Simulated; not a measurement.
**CH3ClSi2: single-point calculation**

System: CH3ClSi2.
Method: RKS B3LYP-D4/def2-TZVPP.

The geometry comes from this level: PBE0-D4/def2-TZVP.

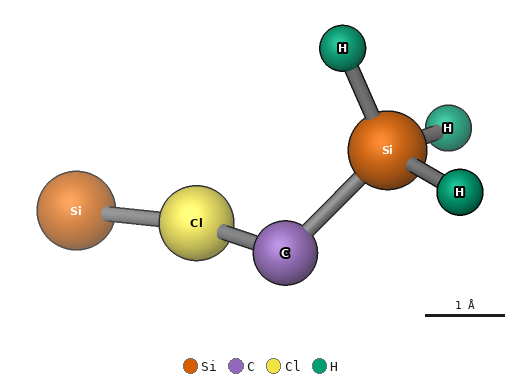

Figure 1. The input geometry (ball-and-stick view, seen at a tilt).

### Input file
```yaml
crystal:
  periodic: [false, false, false]
  atoms:
    - {symbol: Si, position_ang: [-0.236257, 1.103375, -0.065574]}
    - {symbol: C, position_ang: [-0.278126, -0.517156, -0.971303]}
    - {symbol: Si, position_ang: [0.926092, -3.513957, 0.656366]}
    - {symbol: Cl, position_ang: [0.294655, -1.777521, -0.115858]}
    - {symbol: H, position_ang: [-0.792754, 2.107041, -1.005123]}
    - {symbol: H, position_ang: [-1.060947, 1.088105, 1.179324]}
    - {symbol: H, position_ang: [1.147339, 1.510123, 0.322157]}
basis:
  gaussian: {orbitals: def2-TZVPP}
hamiltonian: {xc: {name: B3LYP}, dispersion: d4}
```

Launched with:
```bash
dft run in.yaml --threads 2 --pin off --events-out ev --progress --plain --max-ram 4352MiB
```

### Output
```
Functional definition: B3LYP
  name "B3LYP"
  cite "Stephens, Devlin, Chabalowski & Frisch, J. Phys. Chem. 98, 11623 (1994) doi:10.1021/j100096a001"
  cite "Becke, Phys. Rev. A 38, 3098 (1988) doi:10.1103/PhysRevA.38.3098"
  cite "Lee, Yang & Parr, Phys. Rev. B 37, 785 (1988) doi:10.1103/PhysRevB.37.785"
  cite "Vosko, Wilk & Nusair, Can. J. Phys. 58, 1200 (1980) doi:10.1139/p80-159"
  parameter a0 = 0.2
  parameter ax = 0.72
  parameter ac = 0.81
  exchange = (1 - a0 - ax)*slater_x + ax*b88_x + a0*exact_x
  correlation = (1 - ac)*vwn_rpa_c + ac*lyp_c
1252 factors; their error is unknown
mean field evaluation 1: about -29342.4165 eV, gradient 7.3e1 eV
mean field evaluation 2: about -29133.5989 eV, gradient 2.0e2 eV
mean field evaluation 4: about -29359.2525 eV, gradient 9.0e0 eV
mean field evaluation 8: about -29359.4835 eV, gradient 4.8e-1 eV
mean field evaluation 16: about -29359.5261 eV, gradient 5.8e-4 eV
mean field -29359.52609558 eV, -1078.9426834110 hartree, gradient 3.6e-5 eV, S^2 0.000000; 0 other end points of the search recorded, 0 dependent functions left out
reference -29359.52636060 eV, -1078.9426931504 hartree; 27, 27 occupied and 172, 172 virtual orbitals, 1252 factors
Total energy: -29359.84170874 eV, -1078.9542819806 hartree
```

### Key numbers

- outcome: converged
- total energy: −29359.8417 eV
- mean-field energy: −29359.5264 eV
- dispersion energy: −0.3153 eV
- SCF solution under orbital rotations: stable
- hardware: 2 threads of Intel Xeon, 11 GiB of memory available, shared host
- wall time: 2.5 s (CPU time 4.7 s)
- peak memory: 0.41 GiB
